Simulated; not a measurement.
# Phonon dispersion of RbBr by LDA and PBE

RbBr in the cubic space group Fm3̄m. Each set was computed at the lattice constants that its functional gives at zero pressure. Both runs share their settings: phonons by linear response on a 4 × 4 × 4 mesh of wavevectors (a plane-wave cutoff of 420 eV and 8 × 8 × 8 k-points).

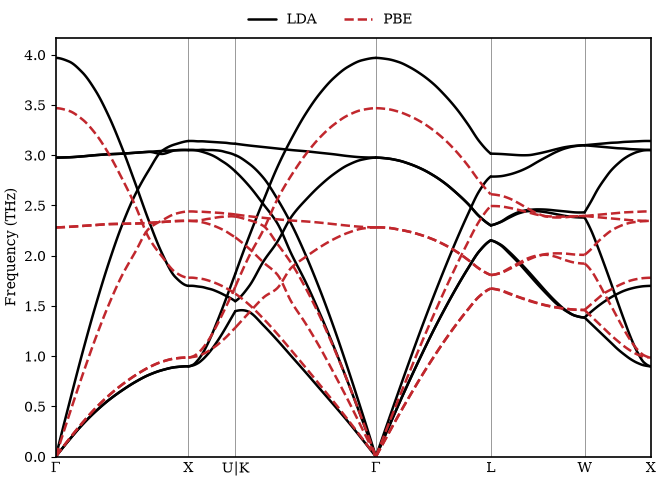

| functional | lattice constants | highest frequency on the path |
| --- | --- | --- |
| LDA | a = 6.668 Å | 3.97 THz |
| PBE | a = 7.017 Å | 3.47 THz |

LDA has the smaller cell and the higher top frequency, PBE the larger cell and the lower: 16.5 % more volume goes with a top frequency 12.6 % lower. At X the lowest branch lies at 0.90 THz (LDA) and 0.99 THz (PBE).

What the underlying runs cost (DFPT phonons, RbBr, 2 atoms, k-mesh 8×8×8, cutoff 420 eV, q-mesh 4×4×4), on shared hosts:

| level | hardware | wall time |
| --- | --- | --- |
| LDA | 4 threads of Arm Neoverse V1 | 90 s |
| PBE | 2 threads of Arm Neoverse V1 | 3.4 min |
